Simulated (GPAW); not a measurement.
# HgS: electron bands

HgS in the trigonal space group P3₂21, a = 4.431 Å and c = 9.746 Å. These bands were taken from a PBE calculation by GPAW (a plane-wave cutoff of 450 eV). Dots are the computed points. Zero is the top of the valence band.

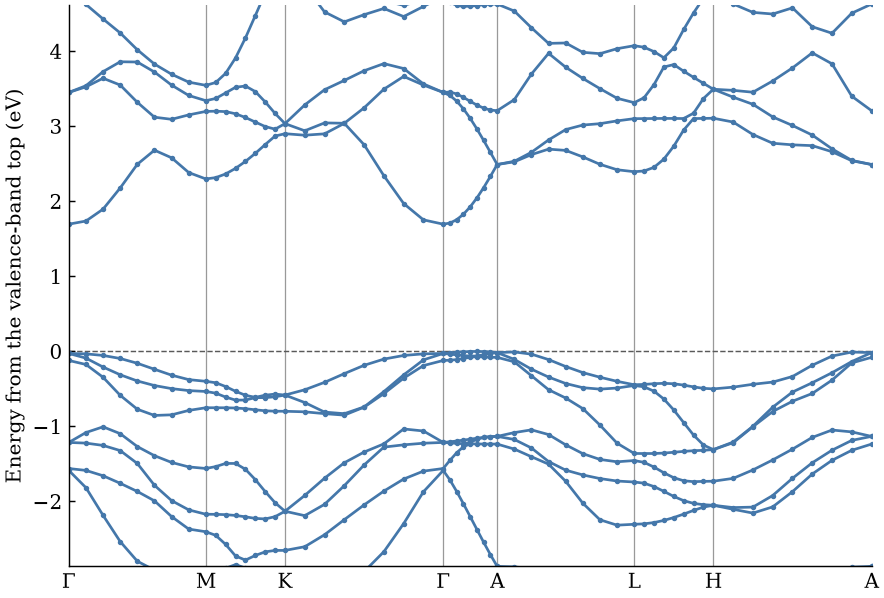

On the lines shown, the highest filled state is between A and Γ (about 38 % of the way from A), the lowest empty one at Γ. The gap between them is 1.70 eV and indirect; the smallest vertical gap is 1.72 eV, at Γ. Another maximum, between A and H (about 13 % of the way from A), lies only 9 meV lower. PBE as a rule gives too small a gap, so the measured one is probably larger. No spin–orbit coupling is included, which for Hg changes the bands noticeably. Whether HgS takes this structure at room conditions isn't tested here.

| point | highest filled (eV) | lowest empty (eV) | difference (eV) |
| --- | --- | --- | --- |
| Γ | −0.03 | 1.70 | 1.72 |
| M | −0.40 | 2.30 | 2.70 |
| K | −0.58 | 2.90 | 3.48 |
| A | −0.02 | 2.49 | 2.51 |
| L | −0.44 | 2.40 | 2.84 |
| H | −0.50 | 3.11 | 3.61 |

Wall times in the study that this comes from, which may hold more runs than are used here (GPAW, PBE, HgS, 6 atoms, cutoff 450 eV), all on 8 MPI ranks of AMD EPYC 9B45 (Zen 5), shared host:

| run | k-mesh | wall time |
| --- | --- | --- |
| SCF | 6×6×4 | 14 s |
| bands | – | 15 s |

Each time is that of one step. Some steps read the files of earlier runs, which need not all be listed here.
